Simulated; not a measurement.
# The substitutional impurity Ge_O in ZnO (P6_3mc) at charge 0

Wanted: the geometry of Ge_O at charge 0 in ZnO (P6_3mc), and the states that it brings. We take a cell of 72 host atoms with 1 O taken out and 1 Ge put in.

Program: an electronic-structure code. Level of theory: plane-wave PAW DFT, r2SCAN; relaxation and single points of a defect supercell. Results are calculated unless marked as measured.

## (1) Starting point

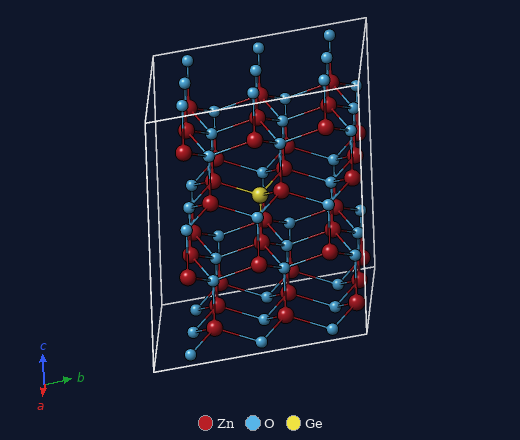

The cell as given, slightly off an axis (zinc red, oxygen blue, germanium yellow). Some periodic images of atoms are drawn too.

The cell holds 72 atoms: 36 Zn, 35 O and 1 Ge. Its edges and angles: a = 9.705 Å, b = 9.705 Å, c = 10.424 Å, α = 90.0°, β = 90.0°, γ = 120.0°. It derives from ZnO (space group P6_3mc). Nearest the centre at fractional (0.556, 0.444, 0.440): Ge35 at 0.00 Å, Zn30 at 1.97 Å, Zn62 at 1.97 Å, Zn38 at 1.97 Å, Zn33 at 1.98 Å, O32 at 3.21 Å, O64 at 3.21 Å, O28 at 3.21 Å.

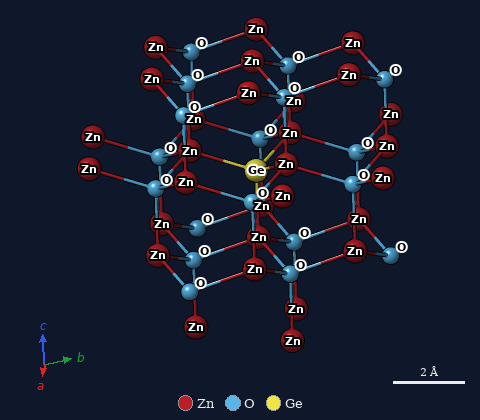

The atoms within 5 Å of the centre.

The host's dielectric constants go in as inputs: (5.30, 5.30, 5.34) for the electrons alone, (10.07, 10.07, 10.93) with the ions, from a response run on this crystal (DFPT, PBEsol) at that run's own cell.

The cell's shortest repeat is 9.7 Å.

The total moment is held at 2 μB.

## (2) Relaxation, r2SCAN

Random displacements of about 0.05 Å break the site symmetry at the start, so that the relaxation can reach a distorted minimum if there is one. Forces are taken at one point at (¼, ¼, ¼). The moment is locked at 2 μB to get this spin state; other moments, where tried, are runs of their own.

Input file q0_M2.relax/input.yaml:

```yaml
crystal:
  lattice:
    - [9.70468648, 0.0, 0.0]
    - [-4.85234324, 8.40450503, 0.0]
    - [0.0, 0.0, 10.424417]
  atoms:
    - { symbol: Zn, position: [0.22222222, 0.11111111, 0.25020876] }
    - { symbol: Zn, position: [0.11111111, 0.22222222, 0.00020876] }
    - { symbol: O, position: [0.22222222, 0.11111111, 0.43994624] }
    - { symbol: O, position: [0.11111111, 0.22222222, 0.18994624] }
    - { symbol: Zn, position: [0.22222222, 0.11111111, 0.75020876] }
    - { symbol: Zn, position: [0.11111111, 0.22222222, 0.50020876] }
    - { symbol: O, position: [0.22222222, 0.11111111, 0.93994624] }
    - { symbol: O, position: [0.11111111, 0.22222222, 0.68994624] }
    - { symbol: Zn, position: [0.22222222, 0.44444444, 0.25020876] }
    - { symbol: Zn, position: [0.11111111, 0.55555556, 0.00020876] }
    - { symbol: O, position: [0.22222222, 0.44444444, 0.43994624] }
    - { symbol: O, position: [0.11111111, 0.55555556, 0.18994624] }
    - { symbol: Zn, position: [0.22222222, 0.44444444, 0.75020876] }
    - { symbol: Zn, position: [0.11111111, 0.55555556, 0.50020876] }
    - { symbol: O, position: [0.22222222, 0.44444444, 0.93994624] }
    - { symbol: O, position: [0.11111111, 0.55555556, 0.68994624] }
    - { symbol: Zn, position: [0.22222222, 0.77777778, 0.25020876] }
    - { symbol: Zn, position: [0.11111111, 0.88888889, 0.00020876] }
    - { symbol: O, position: [0.22222222, 0.77777778, 0.43994624] }
    - { symbol: O, position: [0.11111111, 0.88888889, 0.18994624] }
    - { symbol: Zn, position: [0.22222222, 0.77777778, 0.75020876] }
    - { symbol: Zn, position: [0.11111111, 0.88888889, 0.50020876] }
    - { symbol: O, position: [0.22222222, 0.77777778, 0.93994624] }
    - { symbol: O, position: [0.11111111, 0.88888889, 0.68994624] }
    - { symbol: Zn, position: [0.55555556, 0.11111111, 0.25020876] }
    - { symbol: Zn, position: [0.44444444, 0.22222222, 0.00020876] }
    - { symbol: O, position: [0.55555556, 0.11111111, 0.43994624] }
    - { symbol: O, position: [0.44444444, 0.22222222, 0.18994624] }
    - { symbol: Zn, position: [0.55555556, 0.11111111, 0.75020876] }
    - { symbol: Zn, position: [0.44444444, 0.22222222, 0.50020876] }
    - { symbol: O, position: [0.55555556, 0.11111111, 0.93994624] }
    - { symbol: O, position: [0.44444444, 0.22222222, 0.68994624] }
    - { symbol: Zn, position: [0.55555556, 0.44444444, 0.25020876] }
    - { symbol: Zn, position: [0.44444444, 0.55555556, 0.00020876] }
    - { symbol: Ge, position: [0.55555556, 0.44444444, 0.43994624] }
    - { symbol: O, position: [0.44444444, 0.55555556, 0.18994624] }
    - { symbol: Zn, position: [0.55555556, 0.44444444, 0.75020876] }
    - { symbol: Zn, position: [0.44444444, 0.55555556, 0.50020876] }
    - { symbol: O, position: [0.55555556, 0.44444444, 0.93994624] }
    - { symbol: O, position: [0.44444444, 0.55555556, 0.68994624] }
    - { symbol: Zn, position: [0.55555556, 0.77777778, 0.25020876] }
    - { symbol: Zn, position: [0.44444444, 0.88888889, 0.00020876] }
    - { symbol: O, position: [0.55555556, 0.77777778, 0.43994624] }
    - { symbol: O, position: [0.44444444, 0.88888889, 0.18994624] }
    - { symbol: Zn, position: [0.55555556, 0.77777778, 0.75020876] }
    - { symbol: Zn, position: [0.44444444, 0.88888889, 0.50020876] }
    - { symbol: O, position: [0.55555556, 0.77777778, 0.93994624] }
    - { symbol: O, position: [0.44444444, 0.88888889, 0.68994624] }
    - { symbol: Zn, position: [0.88888889, 0.11111111, 0.25020876] }
    - { symbol: Zn, position: [0.77777778, 0.22222222, 0.00020876] }
    - { symbol: O, position: [0.88888889, 0.11111111, 0.43994624] }
    - { symbol: O, position: [0.77777778, 0.22222222, 0.18994624] }
    - { symbol: Zn, position: [0.88888889, 0.11111111, 0.75020876] }
    - { symbol: Zn, position: [0.77777778, 0.22222222, 0.50020876] }
    - { symbol: O, position: [0.88888889, 0.11111111, 0.93994624] }
    - { symbol: O, position: [0.77777778, 0.22222222, 0.68994624] }
    - { symbol: Zn, position: [0.88888889, 0.44444444, 0.25020876] }
    - { symbol: Zn, position: [0.77777778, 0.55555556, 0.00020876] }
    - { symbol: O, position: [0.88888889, 0.44444444, 0.43994624] }
    - { symbol: O, position: [0.77777778, 0.55555556, 0.18994624] }
    - { symbol: Zn, position: [0.88888889, 0.44444444, 0.75020876] }
    - { symbol: Zn, position: [0.77777778, 0.55555556, 0.50020876] }
    - { symbol: O, position: [0.88888889, 0.44444444, 0.93994624] }
    - { symbol: O, position: [0.77777778, 0.55555556, 0.68994624] }
    - { symbol: Zn, position: [0.88888889, 0.77777778, 0.25020876] }
    - { symbol: Zn, position: [0.77777778, 0.88888889, 0.00020876] }
    - { symbol: O, position: [0.88888889, 0.77777778, 0.43994624] }
    - { symbol: O, position: [0.77777778, 0.88888889, 0.18994624] }
    - { symbol: Zn, position: [0.88888889, 0.77777778, 0.75020876] }
    - { symbol: Zn, position: [0.77777778, 0.88888889, 0.50020876] }
    - { symbol: O, position: [0.88888889, 0.77777778, 0.93994624] }
    - { symbol: O, position: [0.77777778, 0.88888889, 0.68994624] }
  host:
    repeats: [3, 3, 2]
    atoms:
      - { symbol: Zn, position: [0.66666667, 0.33333333, 0.50041752] }
      - { symbol: Zn, position: [0.33333333, 0.66666667, 0.00041752] }
      - { symbol: O, position: [0.66666667, 0.33333333, 0.87989248] }
      - { symbol: O, position: [0.33333333, 0.66666667, 0.37989248] }
basis:
  ecutwfc: 500
  xc_grid: 2
hamiltonian:
  xc: r2scan
  pseudopotentials: { kind: paw, paw: { folder: soft_1 } }
kpoints:
  mp_grid: { grid: [1, 1, 1], shift: [0.25, 0.25, 0.25] }
magnetization:
  spin_polarized: true
  initial_magnetization: 2
  spin_locking: { lock_magnetization: hard }
scf:
  occupations: { method: fixed }
  max_iter: 100
output:
  forces: true
  charged_corrections:
    epsilon: [5.3, 5.3, 5.34]
    static_epsilon: [10.07, 10.07, 10.93]
    defect_position: [0.555556, 0.444444, 0.439946]
relax:
  f_tol: 0.02
  max_steps: 80
  random_displacement: { amplitude: 0.05, seed: 5747 }
checkpoint:
  write: "../q0_M2.relax.run"
  compress: false
  write_wavefunctions: true
  write_every: 100000
```

On the command line:

```sh
> dft run input.yaml --threads 4 --pin off --max-ram 15073MiB --backend cpu --events-out ev --progress --plain --runs-dir out
```

Numbers of over 12 decimals in the logs are rounded to 6 here.

Log:

```text
[... repeated set-up lines and file paths are left out, and long positions are rounded to six places ...]
Warning: This run holds its total moment fixed (magnetization.spin_locking.lock_magnetization: hard) and mixes its density by anderson or broyden (scf.mixing.algorithm, typed or taken by auto). [...]
Engine: dft, aarch64-unknown-linux-gnu
Pseudopotentials: kind: paw
Pseudopotential: Zn, paw, valence charge 12, recommended cutoff 500 eV (meta_gga), soft_1/Zn.paw
Pseudopotential: O, paw, valence charge 6, recommended cutoff 500 eV (meta_gga), soft_1/O.paw
Pseudopotential: Ge, paw, valence charge 14, recommended cutoff 500 eV (meta_gga), soft_1/Ge.paw
Functional definition: r2SCAN
  parameter k0 = 0.174
  parameter k1 = 0.065
  parameter a1 = 4.9479
  exchange = r2scan_x(k0 = k0, k1 = k1, a1 = a1)
  correlation = r2scan_c
Crystal: 72 atoms, lattice volume = 850.248 Å³
Basis set: ecut = 500 eV, 21561 PW (Γ), exchange–correlation on 144×144×160 points (8 copies of the dense FFT grid, shifted against one another)
Bands: 401, of which v1, the nominal top of the filled ones, is band 328 counted from 1 (327 counted from 0)
Symmetry: 1 space group operations
k-points: 1
Non-local potential: Zn, projectors of the file, l = 0: 2, l = 1: 2, l = 2: 3, l = 3: 1
Non-local potential: O, projectors of the file, l = 0: 2, l = 1: 2, l = 2: 1
Non-local potential: Ge, projectors of the file, l = 0: 2, l = 1: 2, l = 2: 3, l = 3: 1
PAW form: soft (Blöchl's): semilocal exchange-correlation on the pseudo side does not see the compensation charge
PAW frozen core: Zn, regenerated for the run's functional (the file was generated under x = pbe(κ = 0.804, μ = 0.219515), c = pbe(β = 0.066725))
PAW frozen core: O, regenerated for the run's functional (the file was generated under x = pbe(κ = 0.804, μ = 0.219515), c = pbe(β = 0.066725))
PAW frozen core: Ge, regenerated for the run's functional (the file was generated under x = pbe(κ = 0.804, μ = 0.219515), c = pbe(β = 0.066725))
PAW one-centre angular grid: Zn, 590 points (default); XC on 160 Gauss nodes
PAW one-centre angular grid: O, 302 points (default); XC on 160 Gauss nodes
PAW one-centre angular grid: Ge, 590 points (default); XC on 160 Gauss nodes
Initial density: superposition of atomic densities (chi_scale 0.1, normalization cell, long waves kept (reshape's long-wave potential 0.68 eV rms))
Starting moments: Σ|m| = 2 μB on 72 of 72 sites
Initial wavefunctions: pseudopotential atomic-orbital guess
Functional: x = r2scan, c = r2scan; τ floored in thin density (d = 2e-4 eV/Å³)
SCF iter   1: F=—  HF=-143967.032390 eV  |F-HF|=—  |Δ(HF+E_count)|=         —  Δρ=6.33e-2 (↑5.97e-2 ↓6.33e-2)  dr2=1.09e2  dr2_τ=3.51e-1  dr2_m=1.40e-1  M=2.000 μB ∫|m|=2.098 μB  β_m=1.20  ethr=3.10e-3  ⟨swp⟩=6.0  Hψ=3352  notcnv=0  defer=140
preconditioner: auto → Resta (q_TF=auto, 2.613 Å⁻¹)  ε∞=5.7  [insulator: Δε(μ)=0.031 eV  Ē_g=15.023 eV  n_scr=242 (ndim 8)  ℏωp=32.6 eV  f_vac=0.000  ε∞_Penn≈5.7]
spin=Collinear: Resta preconditioning applied to the charge; magnetization (m = ρ↑ − ρ↓) channel mixes plain (no charge-response kernel on spin).
SCF iter   2: F=—  HF=-143947.052560 eV  |F-HF|=—  |Δ(HF+E_count)|=    2.00e1  Δρ=3.32e-2 (↑3.32e-2 ↓3.19e-2)  dr2=3.98e1  dr2_τ=9.90e-2  dr2_m=8.70e-2  M=2.000 μB ∫|m|=2.328 μB  β_m=1.20  ethr=3.10e-3  ⟨swp⟩=2.5  Hψ=1554  notcnv=0  defer=140  κ⁻¹=1.0e0(r=1)
SCF iter   3: F=—  HF=-143942.315942 eV  |F-HF|=—  |Δ(HF+E_count)|=    4.74e0  Δρ=1.15e-2 (↑9.98e-3 ↓1.15e-2)  dr2=3.97e0  dr2_τ=2.40e-2  dr2_m=1.44e-1  M=2.000 μB ∫|m|=2.516 μB  β_m=1.20  ethr=3.10e-3  ⟨swp⟩=2.5  Hψ=1463  notcnv=0  defer=142  κ⁻¹=6.1e-2(r=2)
SCF iter   4: F=—  HF=-143941.925863 eV  |F-HF|=—  |Δ(HF+E_count)|=   3.90e-1  Δρ=6.57e-3 (↑6.57e-3 ↓6.16e-3)  dr2=1.46e0  dr2_τ=9.96e-3  dr2_m=1.65e-2  M=2.000 μB ∫|m|=2.320 μB  β_m=1.20  ethr=6.06e-4  ⟨swp⟩=2.5  Hψ=1539  notcnv=0  defer=142  κ⁻¹=2.0e-2(r=3)
SCF iter   5: F=—  HF=-143942.061715 eV  |F-HF|=—  |Δ(HF+E_count)|=   1.36e-1  Δρ=3.82e-3 (↑3.82e-3 ↓3.80e-3)  dr2=3.43e-1  dr2_τ=3.55e-3  dr2_m=7.69e-3  M=2.000 μB ∫|m|=2.221 μB  β_m=1.20  ethr=2.23e-4  ⟨swp⟩=2.5  Hψ=1332  notcnv=0  defer=142  κ⁻¹=4.8e-3(r=4)
SCF iter   6: F=—  HF=-143942.232645 eV  |F-HF|=—  |Δ(HF+E_count)|=   1.71e-1  Δρ=2.74e-3 (↑2.68e-3 ↓2.74e-3)  dr2=1.37e-1  dr2_τ=1.29e-3  dr2_m=6.30e-4  M=2.000 μB ∫|m|=2.186 μB  β_m=1.20  ethr=5.23e-5  ⟨swp⟩=2.5  Hψ=1360  notcnv=0  defer=142  κ⁻¹=9.2e-4(r=5)
SCF iter   7: F=—  HF=-143942.300232 eV  |F-HF|=—  |Δ(HF+E_count)|=   6.76e-2  Δρ=1.24e-3 (↑1.22e-3 ↓1.24e-3)  dr2=2.91e-2  dr2_τ=2.52e-4  dr2_m=3.24e-4  M=2.000 μB ∫|m|=2.163 μB  β_m=1.20  ethr=2.10e-5  ⟨swp⟩=3.0  Hψ=1294  notcnv=0  defer=142  κ⁻¹=2.4e-4(r=6)
SCF iter   8: F=—  HF=-143942.292718 eV  |F-HF|=—  |Δ(HF+E_count)|=   7.51e-3  Δρ=5.43e-4 (↑4.51e-4 ↓5.43e-4)  dr2=6.97e-3  dr2_τ=4.52e-5  dr2_m=9.78e-5  M=2.000 μB ∫|m|=2.157 μB  β_m=1.20  ethr=4.44e-6  ⟨swp⟩=2.5  Hψ=1395  notcnv=0  defer=142  κ⁻¹=3.2e-5(r=7)
SCF iter   9: F=—  HF=-143942.293691 eV  |F-HF|=—  |Δ(HF+E_count)|=   9.72e-4  Δρ=3.10e-4 (↑2.66e-4 ↓3.10e-4)  dr2=2.25e-3  dr2_τ=1.69e-5  dr2_m=4.93e-5  M=2.000 μB ∫|m|=2.160 μB  β_m=1.20  ethr=1.06e-6  ⟨swp⟩=2.0  Hψ=1250  notcnv=0  defer=142  κ⁻¹=1.2e-5(r=8)
[...]
relax step   7: F+E_penalty+E_count = -143947.56991551 eV  Δ(F+E_penalty+E_count) = -1.269e-3 eV  max|allowed force component| = 2.672e-2 eV/Å  Δτ_max = 0.0116 Å  (10 SCF iters, accepted)
relax step   8: F+E_penalty+E_count = -143947.57005657 eV  Δ(F+E_penalty+E_count) = -1.411e-4 eV  max|allowed force component| = 4.594e-2 eV/Å  Δτ_max = 0.0309 Å  (11 SCF iters, accepted)
relax step   9: F+E_penalty+E_count = -143947.57084101 eV  Δ(F+E_penalty+E_count) = -7.844e-4 eV  max|allowed force component| = 1.361e-2 eV/Å  Δτ_max = 0.0127 Å  (8 SCF iters, dr2 threshold 4.71e-7 eV, accepted)
[...]
relax step  10: F+E_penalty+E_count = -143947.57084106 eV  Δ(F+E_penalty+E_count) = -4.997e-8 eV  max|allowed force component| = 1.370e-2 eV/Å  Δτ_max = 0.0000 Å  (3 SCF iters, accepted)
NSCF: frozen V_eff on 1 k-points
the band table was solved once a step of the walk had ended and its energy, with any forces and stress, was formed, with the checks that follow a solve (3097 applications of the Hamiltonian). They found nothing against the state; [...]
iter 1 solved again at ethr=4.84e-12 eV; its pass at ethr=3.10e-3 eV (dr2=3.17e-8 eV) is discarded
SCF iter   1: F=—  HF=-143947.570841 eV  |F-HF|=—  |Δ(HF+E_count)|=         —  Δρ=8.16e-7 (↑8.13e-7 ↓8.16e-7)  dr2=3.17e-8  dr2_τ=1.08e-10  dr2_m=1.31e-10  M=2.000 μB ∫|m|=2.151 μB  β_m=1.20  ethr=4.84e-12  ⟨swp⟩=2.5  Hψ=2879  notcnv=0
SCF iter   2: F=-143947.570841 eV  HF=-143947.570841 eV  |F-HF|=1.48e-9  |Δ(HF+E_count)|=   3.06e-9  Δρ=6.76e-7 (↑6.33e-7 ↓6.76e-7)  dr2=2.16e-8  dr2_τ=5.10e-11  dr2_m=1.86e-11  M=2.000 μB ∫|m|=2.151 μB  ethr=4.84e-12  ⟨swp⟩=3.0  Hψ=1754  notcnv=0
SCF 11 converged in 2 iterations: F = -143947.570841 eV  dr2 = 2.16e-8
NSCF: frozen V_eff on 1 k-points
the band table was solved once a step of the walk had ended and its energy, with any forces and stress, was formed, with the checks that follow a solve (2260 applications of the Hamiltonian). They found nothing against the state; [...]
SCF converged after 2 iterations
Stability not checked: this state was not tested for a lower state beside it, because the mixer in use, unlike msr1, does not test its closes by its own steps (another_mixer; see scf.mixing.algorithm and scf.lower_state_search)
Magnetization: 2.0000 μB (329.0000 up, 327.0000 down)
Absolute magnetization: 2.1613 μB (∫|ρ↑−ρ↓|, with the PAW one-centre terms)
Spin contamination: 0.0096 ħ² per cell (⟨S²⟩ above its minimum at these occupations)
Per-site moments (μB) at R_I (Å): [(7.397142935792027e-5, 0.810401), (0.000150951, 0.809967), (0.022004, 0.797857), [... 69 left out ...]
Free energy (F): -143947.570841 eV
Harris-Foulkes:  -143947.570841 eV  (|F-HF|=1.48e-9)
Internal energy: -143947.570841 eV  (E = F + TS)
E sigma→0 (E₀):  -143947.570841 eV
Fermi energy:    8.406216 (↑ 8.195667, ↓ 8.406216) eV
--- Per-component energies (eV) ---
  E_band       = 832.683181
  E_kinetic    = 11282.264263
  E_local      = -81369.620675  (includes V_loc(G=0)·N_el)
  E_nonlocal   = 31967.157736
  E_hartree    = 30901.166630
  E_xc         = -5048.062585
  E_vxc        = -5463.507678  (∫ρ·V_xc dr)
  E_paw        = -76857.435363  (= ΣΔE_a)
  E_vpaw       = -17706.577965  (= ΣTr[D̂ρ^β])
  E_aug_tail   = 0.011284  (compensation charges beyond the density's cutoff)
  E_vtau       = 320.623938  (kinetic-family band-sum trace: ∫τ·v_τ [+ j·A + Jᵃ·Aᵃ] dr)
  E_ewald      = -54814.274223
  E_core_change = -8.777907  (= ΣΔE_core)
  E_smearing   = -0.000000  (= −TS)
  E_closure    = -0.000000  (closes the sum)
  Σ components = -143947.570841   (vs F -143947.570841, Δ=0.00e0)
--- Forces (eV/Å), atoms counted from 1 ---
  atom   1  Zn     0.00265761    -0.00044725     0.00009261
  atom   2  Zn     0.00114746     0.00097860     0.00137484
  [... 25 atoms left out ...]
  atom  28  O     -0.00260463    -0.00469326    -0.00400573
  [... 1 atom left out ...]
  atom  30  Zn    -0.00562602    -0.00146502     0.01309807
  [... 1 atom left out ...]
  atom  32  O      0.00016337     0.00335043    -0.00772650
  atom  33  Zn    -0.00423655     0.00043228     0.00099863
  [... 1 atom left out ...]
  atom  35  Ge    -0.01372867    -0.00645510     0.00048492
  [... 2 atoms left out ...]
  atom  38  Zn     0.00316995    -0.00823046    -0.00009368
  [... 1 atom left out ...]
  atom  40  O      0.00116476     0.00139782    -0.00174350
  [... 19 atoms left out ...]
  atom  60  O      0.00506578     0.00190027    -0.00680498
  [... 1 atom left out ...]
  atom  62  Zn     0.01213108     0.00112535     0.01255744
  [... 1 atom left out ...]
  atom  64  O     -0.00311012     0.00042398    -0.00391254
  [... 8 atoms left out ...]
  max |Σ_I F_I| component: 1.03e-2 eV/Å
--- Band table (eV) ---
  k-point 0 ↑: bands = ["-15.7693", "-15.7441", "-15.6171", "-15.6094", [... 393 left out ...] "17.8331", "17.8720", "17.9753", "18.0083"]
  k-point 0 ↓: bands = ["-15.6081", "-15.5874", "-15.5289", "-15.5219", [... 393 left out ...] "17.8849", "17.9506", "17.9914", "18.0566"]
--- Relaxed structure (10 steps of the walk, 9 accepted, 0 SCFs on fresh bases) ---
  F+E_penalty+E_count = -143947.57084106 eV   max|allowed force component| = 1.370e-2 eV/Å
  atoms:
    - { symbol: Zn, position: [0.224380, 0.110280, 0.249948] }
    - { symbol: Zn, position: [0.110386, 0.221848, 0.004235] }
    [... 25 atoms left out ...]
    - { symbol: O, position: [0.435908, 0.204283, 0.170488] }
    [... 1 atom left out ...]
    - { symbol: Zn, position: [0.422913, 0.182908, 0.509286] }
    [... 1 atom left out ...]
    - { symbol: O, position: [0.442859, 0.216533, 0.695827] }
    - { symbol: Zn, position: [0.546625, 0.432656, 0.204882] }
    [... 1 atom left out ...]
    - { symbol: Ge, position: [0.552902, 0.442986, 0.428742] }
    [... 2 atoms left out ...]
    - { symbol: Zn, position: [0.431535, 0.578863, 0.518547] }
    [... 1 atom left out ...]
    - { symbol: O, position: [0.442396, 0.560661, 0.703544] }
    [... 19 atoms left out ...]
    - { symbol: O, position: [0.779208, 0.555776, 0.178132] }
    [... 1 atom left out ...]
    - { symbol: Zn, position: [0.802517, 0.575764, 0.519606] }
    [... 1 atom left out ...]
    - { symbol: O, position: [0.790186, 0.562130, 0.707507] }
    [... 8 atoms left out ...]
```

Elapsed: 13 min, on 4 threads of Arm Neoverse V2, shared host; peak memory 5.2 GiB.

[end of part 1 of 2]

[Logs are printed without paths, hosts, clocks, repeated set-up lines and the standing remarks that a program may print on its own settings, such as how far it seeks lower states.]

[Hosts, paths, dates, database ids (printed as entryN), source tags and the programs' standing remarks are cut or masked in the printed files.]

[A defect's name tells the site on which it was built; relaxed atoms can leave that site.]

[For some hosts the program warned that the k-mesh of the response run may be too coarse for force constants and the static dielectric constant; such warnings are not shown here.]
